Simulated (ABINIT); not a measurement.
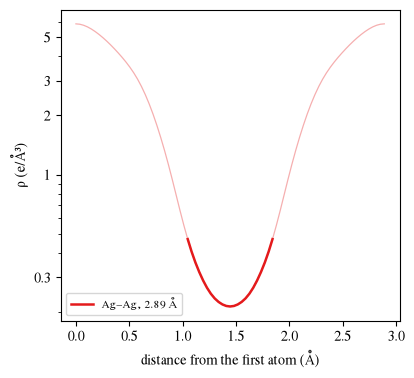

Figure. Ag. Valence pseudo-density along straight lines between neighbouring atoms. Thin, pale parts lie inside the atomic spheres.

Space group Fm-3m; computed pressure about 5 GPa in this cell.

Level of theory: ABINIT Kohn-Sham DFT of a periodic cell, PBE, JTH PAW PBE v2.0 (ABINIT).

The density is the valence pseudo-density of a PAW calculation; it isn't the true density close to the nuclei.

```yaml
crystal:
  lattice:
    - [4.08550, 0.00000, 0.00000]
    - [0.00000, 4.08550, 0.00000]
    - [0.00000, 0.00000, 4.08550]
  atoms:
    - { symbol: Ag, position: [0.00000, 0.00000, 0.00000] }
    - { symbol: Ag, position: [0.50000, 0.50000, 0.00000] }
    - { symbol: Ag, position: [0.50000, 0.00000, 0.50000] }
    - { symbol: Ag, position: [0.00000, 0.50000, 0.50000] }
```

Question: What can be read from the curves?

Answer: Ag–Ag (2.89 Å): ρ at the midpoint is about 0.21 e/Å³.

Timing: the PBE single point behind this needed 5.4 s on one thread of Arm Neoverse V1. Command: `abinit run.abi > log 2>&1`. The host was shared with other jobs.
